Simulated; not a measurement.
Single-point calculation of Ti₂₃Pd (part 1 of 2)

System: Ti₂₃Pd (slab, 24 atoms in the cell).
Method: DFT PBE, scalar-relativistic, plane waves, PAW, no spin polarisation.

The structure derives from a Materials Project entry. It belongs to a series of runs on one base structure; here: Pd in place of Ti. Figures and captions count atoms from 1; the log counts them from 0 in places.

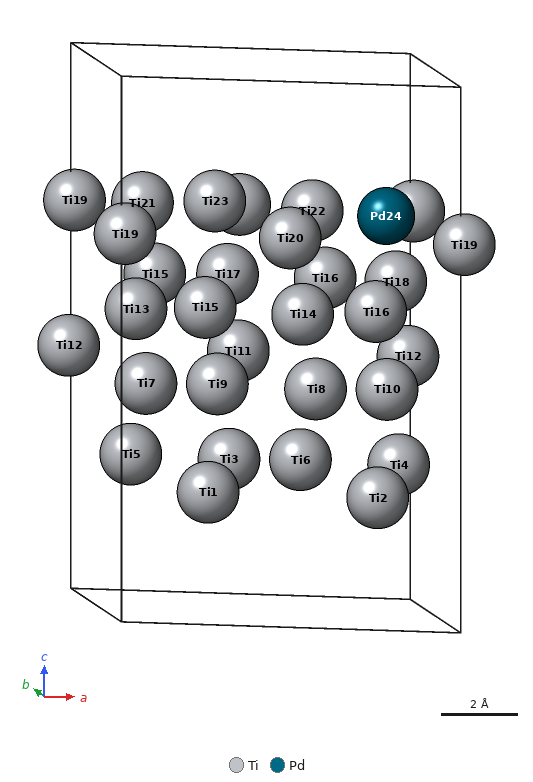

Figure 1. The input geometry (spheres-only view of the cell of the calculation, with the vacuum cut short, seen slightly off an axis; atoms are numbered from 1 in the order of the input). An atom can appear more than once, as a periodic image.

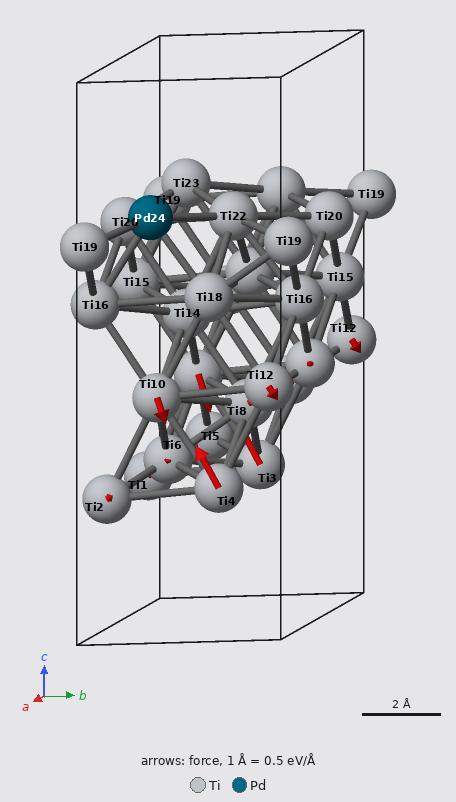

Figure 2. Forces on the atoms as red arrows (ball-and-stick view of the cell of the calculation, with the vacuum cut short, seen slightly off an axis; atoms are numbered from 1 in the order of the input); the smallest are left out. The largest act on Ti3 (0.64 eV/Å); Ti4 (0.62 eV/Å); Ti9 (0.52 eV/Å); Ti10 (0.36 eV/Å), among others. The geometry is not a stationary point of this energy.

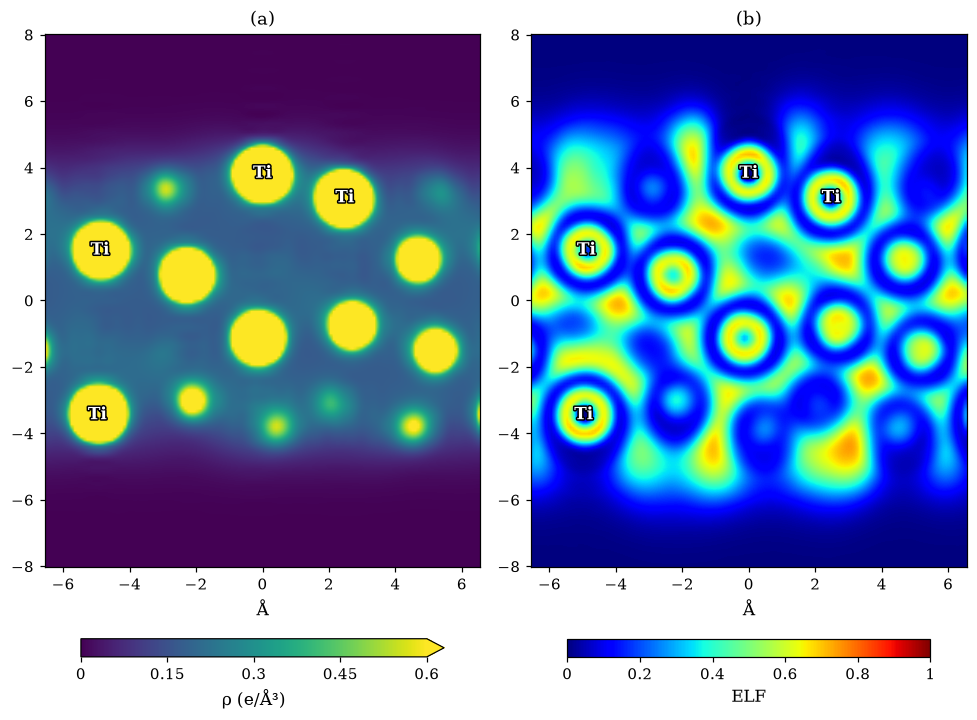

Figure 3. (a) valence pseudo-density; (b) electron localisation function on the (110) plane of the calculation cell, a cut from vacuum to vacuum. Ti–Ti (2.59 Å): the density is about 0.27 e/Å³ at the midpoint; the ELF is about 0.15 at the midpoint; no localised pair between them. The density dies away to nearly zero in the vacuum. The strong features right at Ti lie inside the PAW spheres (semicore, d or f shells) and say nothing about bonding. Core electrons are frozen (PAW), so the fields are smoothed inside the atomic spheres.

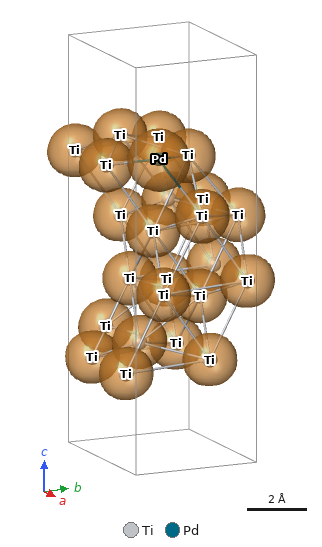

Figure 4. Isosurface of the valence pseudo-density at 0.5 e/Å³ (orange), seen slightly off an axis. Sticks mark near contacts. At this value the density breaks into separate islands; it holds about 75 % of the electrons treated as valence (semicore included). It is pinched off along the Ti–Pd (2.55 Å), Ti–Ti (2.57 Å), Ti–Ti (2.62 Å) and Ti–Pd (2.66 Å) contacts. On the grid the lowest density along these lines, outside the cores, is 0.36 e/Å³ (Ti–Pd, 2.55 Å), 0.28 e/Å³ (Ti–Ti, 2.57 Å), 0.21 e/Å³ (Ti–Ti, 2.62 Å) and 0.28 e/Å³ (Ti–Pd, 2.66 Å).

The input that produced these results follows, with the program's output.

**Input**
```yaml
crystal:
  lattice:
    - [9.13474966, 0.0, 0.0]
    - [-2.28368742, 4.86141351, 0.0]
    - [0.0, 0.0, 25.6651941109]
  atoms:
    - { symbol: Ti, position: [0.2629203, 0.05168122, 0.3506694694] }
    - { symbol: Ti, position: [0.7629203, 0.05168122, 0.3506694694] }
    - { symbol: Ti, position: [0.415504365, 0.66201746, 0.3656025194] }
    - { symbol: Ti, position: [0.915504365, 0.66201746, 0.3656025194] }
    - { symbol: Ti, position: [0.06808843, 0.27235371, 0.3805355695] }
    - { symbol: Ti, position: [0.56808843, 0.27235371, 0.3805355695] }
    - { symbol: Ti, position: [0.178424665, 0.71369868, 0.4402677897] }
    - { symbol: Ti, position: [0.678424665, 0.71369868, 0.4402677897] }
    - { symbol: Ti, position: [0.33100873, 0.32403492, 0.4552008398] }
    - { symbol: Ti, position: [0.83100873, 0.32403492, 0.4552008398] }
    - { symbol: Ti, position: [0.483592795, 0.93437117, 0.4701338899] }
    - { symbol: Ti, position: [0.983592795, 0.93437117, 0.4701338899] }
    - { symbol: Ti, position: [0.0989287309, 0.3771272607, 0.5293432722] }
    - { symbol: Ti, position: [0.5896461916, 0.3733909253, 0.5292612283] }
    - { symbol: Ti, position: [0.2442125774, 0.9816533183, 0.5462422529] }
    - { symbol: Ti, position: [0.7475885626, 0.9882425705, 0.5475337543] }
    - { symbol: Ti, position: [0.403092293, 0.6072457571, 0.5607229305] }
    - { symbol: Ti, position: [0.8987032866, 0.6065737098, 0.5586901409] }
    - { symbol: Ti, position: [0.017267644, 0.0450377227, 0.6186075482] }
    - { symbol: Ti, position: [0.5023521556, 0.0342844113, 0.6200024267] }
    - { symbol: Ti, position: [0.1601726991, 0.6599931849, 0.6311940119] }
    - { symbol: Ti, position: [0.655652155, 0.6271278614, 0.6295500741] }
    - { symbol: Ti, position: [0.3132898729, 0.2562019953, 0.6487267049] }
    - { symbol: Pd, position: [0.8231606954, 0.2891760095, 0.6377551625] }
basis:
  ecutwfc: 420.0
  fft_grid_basis: typed
kpoints:
  mp_grid: { grid: [7, 12, 1] }
hamiltonian:
  xc: pbe
  pseudopotentials: { kind: paw }
scf:
  occupations: { method: gaussian, width: 0.1 }
output:
  forces: true
  eigenvalues: true
  band_densities:
    - { e_range: [-2.0, -1.0] }
    - { e_range: [-1.0, -0.5] }
    - { e_range: [-0.5, -0.25] }
    - { e_range: [-0.25, 0.0] }
    - { e_range: [0.0, 0.25] }
    - { e_range: [0.25, 0.5] }
    - { e_range: [0.5, 1.0] }
    - { e_range: [1.0, 1.5] }
  band_residual_tolerance: 1.0e-05
  write_potential: true
  elf: true
  write_density: true
  volumetric_format: npy
efield:
  axis: 3
  dipole_correction: true
  ramp_width: 0.04
checkpoint:
  read: start.run
  write: ck
  compress: false
  write_wavefunctions: false
  write_every: 100000
```

Launched with:
```bash
dft run input.yaml --threads 4 --pin off --max-ram 8847MiB --backend cpu --events-out ev --progress --plain --runs-dir out
```

**The program's output**
```
Engine: dft, aarch64-unknown-linux-gnu
Pseudopotentials: kind: paw
Pseudopotential: Ti, paw, valence charge 12, recommended cutoff 420 eV (normal), Ti.paw
Pseudopotential: Pd, paw, valence charge 18, recommended cutoff 420 eV (normal), Pd.paw
Functional definition: PBE
  parameter kappa = 0.804
  parameter beta = 0.06672455060314922
  exchange = pbe_x(kappa = kappa, mu = beta*pi^2/3)
  correlation = pbe_c(beta = beta)
Crystal: 24 atoms, lattice volume = 1139.735 Å³
Basis set: ecut = 420 eV, 22209 PW (Γ), exchange–correlation on 128×72×360 points (8 copies of the dense FFT grid, shifted against one another)
Bands: 177, of which v1, the nominal top of the filled ones, is band 147 counted from 1 (146 counted from 0)
Symmetry: 1 space group operations
Space group: P1 (ITA 1), of the structure as read, at distance tolerance 1.0e-4 Å
k-points: 43 of 84 (time reversal used)
Non-local potential: Ti, projectors of the file, l = 0: 3, l = 1: 2, l = 2: 3, l = 3: 1
Non-local potential: Pd, projectors of the file, l = 0: 2, l = 1: 2, l = 2: 2, l = 3: 1
PAW form: soft (Blöchl's): semilocal exchange-correlation on the pseudo side does not see the compensation charge
PAW one-centre angular grid: Ti, 590 points (default); XC on 64 Gauss nodes
PAW one-centre angular grid: Pd, 590 points (default); XC on 64 Gauss nodes
Initial density: read from a saved state, or passed on in memory by an earlier SCF of this step, an earlier step, the calling program or the single point that the run made first
Stability of the state it starts from, as read at its close in the unpolarized treatment: not read negative (Ritz values of 1 − χ₀K, real part plus size of imaginary part, from 1.1 to 1.7, by its mixing steps under no symmetry)
Initial wavefunctions: pseudopotential atomic-orbital guess
Functional: x = pbe(κ = 0.804, μ = 0.2195149727645171), c = pbe(β = 0.06672455060314922)
iter 1 solved again at ethr=3.65e-7 eV; its pass at ethr=3.10e-3 eV (dr2=1.07e-3 eV) is discarded
SCF iter   1: F=—  HF=-64455.786881 eV  |F-HF|=—  |Δ(HF+E_count)|=         —  Δρ=1.99e-4  dr2=9.93e-4  ethr=3.65e-7  p=-0.006 e·Å  D=-9.40e-4 V/Å  ΔV_dip=0.02 eV  dr2_dipole=1.32e-4  V_vac-E_F(+/−)=4.02/4.00 eV  ⟨swp⟩=11.6  Hψ=64843  notcnv=1
efield: sawtooth ramp at fractional position 0.9800 (handed on by an earlier solve), width 0.0400; the density the first Hamiltonian is built on has a dipole p = -0.006 e·Å; the dipole correction subtracts the counter field D = -9.40e-4 V/Å, which shifts the + side's vacuum level by +0.02 eV against the − side's; the planar-averaged density in the ramp window peaks in size at 1.7e-6 e/Å³
preconditioner: auto → LDOS  [metal: Δε(μ)=0.002 eV  Ē_g=2.395 eV  σ=0.100 eV  W_gap=0.01  n_scr=194 (ndim 8)  ℏωp=11.1 eV  f_vac=0.571  D(μ)=38.80/eV (n_scr^D=298)  β→1.0]
SCF iter   2: F=—  HF=-64455.786795 eV  |F-HF|=—  |Δ(HF+E_count)|=   8.55e-5  Δρ=1.12e-4  dr2=1.91e-4  ethr=3.38e-7  p=-0.007 e·Å  D=-1.04e-3 V/Å  ΔV_dip=0.03 eV  dr2_dipole=3.89e-6  V_vac-E_F(+/−)=4.02/4.00 eV  ⟨swp⟩=2.0  Hψ=9800  notcnv=0
SCF iter   3: F=—  HF=-64455.786796 eV  |F-HF|=—  |Δ(HF+E_count)|=   9.84e-7  Δρ=4.00e-5  dr2=3.29e-5  ethr=6.49e-8  p=-0.007 e·Å  D=-1.05e-3 V/Å  ΔV_dip=0.03 eV  dr2_dipole=5.52e-8  V_vac-E_F(+/−)=4.02/4.00 eV  ⟨swp⟩=2.3  Hψ=9811  notcnv=0
SCF iter   4: F=—  HF=-64455.787208 eV  |F-HF|=—  |Δ(HF+E_count)|=   4.12e-4  Δρ=1.13e-5  dr2=2.74e-6  ethr=1.12e-8  p=-0.007 e·Å  D=-1.08e-3 V/Å  ΔV_dip=0.03 eV  dr2_dipole=9.38e-8  V_vac-E_F(+/−)=4.02/4.00 eV  ⟨swp⟩=2.7  Hψ=9995  notcnv=0
SCF iter   5: F=—  HF=-64455.787208 eV  |F-HF|=—  |Δ(HF+E_count)|=   5.54e-7  Δρ=4.52e-6  dr2=4.94e-7  ethr=9.31e-10  p=-0.007 e·Å  D=-1.10e-3 V/Å  ΔV_dip=0.03 eV  dr2_dipole=2.17e-8  V_vac-E_F(+/−)=4.02/4.00 eV  ⟨swp⟩=2.3  Hψ=9995  notcnv=0
SCF iter   6: F=—  HF=-64455.787209 eV  |F-HF|=—  |Δ(HF+E_count)|=   2.43e-7  Δρ=2.40e-6  dr2=1.13e-7  ethr=3.40e-11  p=-0.007 e·Å  D=-1.11e-3 V/Å  ΔV_dip=0.03 eV  dr2_dipole=2.34e-9  V_vac-E_F(+/−)=4.03/4.00 eV  ⟨swp⟩=38.4  Hψ=69337  notcnv=0
SCF iter   7: F=-64455.787209 eV  HF=-64455.787209 eV  |F-HF|=8.73e-9  |Δ(HF+E_count)|=   5.32e-8  Δρ=6.04e-7  dr2=9.82e-9  ethr=3.40e-11  p=-0.007 e·Å  D=-1.12e-3 V/Å  ΔV_dip=0.03 eV  dr2_dipole=1.48e-10  V_vac-E_F(+/−)=4.03/4.00 eV  ⟨swp⟩=16.1  Hψ=53521  notcnv=0
SCF 1 converged in 7 iterations: F = -64455.787209 eV  dr2 = 9.82e-9
  greatest PAW one-centre occupation: 0.999 electrons in one spin orbital (limit 2), on the Pd atom at site 23 (counted from 0), in its partial waves of l = 0
NSCF: frozen V_eff on 43 k-points
efield: sawtooth ramp at fractional position 0.9800 (kept from the solve that this one continues, or follows in the run), width 0.0400; the density the first Hamiltonian is built on has a dipole p = -0.007 e·Å; the dipole correction subtracts the counter field D = -1.12e-3 V/Å, which shifts the + side's vacuum level by +0.03 eV against the − side's; the planar-averaged density in the ramp window peaks in size at 1.7e-6 e/Å³
WARN: The output density's exchange-correlation potential varies sharply where the density is thin. Do not read a vacuum level from v_tot or v_xc, or from such a field of the output density. On a cell that repeats whose density bears no net charge and no dipole along the vacuum's axis use v_es (v_loc + v_h of the components); under efield.dipole_correction with no amplitude use v_es + v_field, which holds any external_charges[].barrier, or the levels of the report's work_function block, which leave it out; under a non-zero efield.amplitude the vacuum is tilted and has no level; on a cell that repeats and bears such a dipole with no correction it is tilted too, and efield.dipole_correction with no amplitude gives each side of its ramp a level where efield: is served; in a cell that repeats whose density bears a net charge (total_charge, or a fill off its count) it is curved and has none; of a slab under crystal.periodic whose density bears no net charge use v_es, which has a level on each side, short of where the two are joined; of another it falls or rises all the way out and has none; of a slab beside external_charges read slab_vacuum_level instead, which it has where they leave it neutral. The grid or the basis barely resolves most such structure, and the values can differ between equally converged runs; as a rule a tighter scf.convergence.dr2_threshold does not remove it. Where the density itself ripples (under the LDA too) a higher basis.ecutwfc lessens it. The files hold the spikes' plane waves up to the density's cutoff. Files: v_tot_of_output_density and the like, and their columns of v_z.tsv (output.write_potential); v_xc_of_output_density and the like, and their columns of v_comp_z.tsv (output.write_potential_components). Measured: with its Gaussian average of σ = 0.25 Å subtracted twice, the exchange-correlation potential is over 0.1 eV at 9 of the grid points where the equally averaged density (valence and model cores) is under 1e-3 e/Å³, and 0.146 eV at the most among them, at an averaged density of 4.0e-9 e/Å³. See output.write_potential in the manual, Limitations
SCF converged after 7 iterations
the last check of whether an eigenvalue changes by more than its tolerance under the output density was not made (no_room)
Free energy (F): -64455.787209 eV
Harris-Foulkes:  -64455.787209 eV  (|F-HF|=8.73e-9)
Internal energy: -64455.593248 eV  (E = F + TS)
E sigma→0 (E₀):  -64455.690228 eV
Entropy (-TS):   -0.193961 eV (-8.082 meV/atom)
Fermi energy:    2.461172 eV
Dipole field:    D = -0.001124 V/Å  (p = -0.007081 e·Å, saw-weighted, corrected)
Work function:   Φ+ = 4.0254 eV   Φ− = 3.9965 eV
Levels:          The Fermi level and band energies are counted from a zero that moves with the ramp; work functions are not
```

The run behind this (24 atoms in its input) took 25 min of wall time on 4 threads of Arm Neoverse V2, with a peak memory of 7.5 GiB. The host was shared, and the program was a development build.
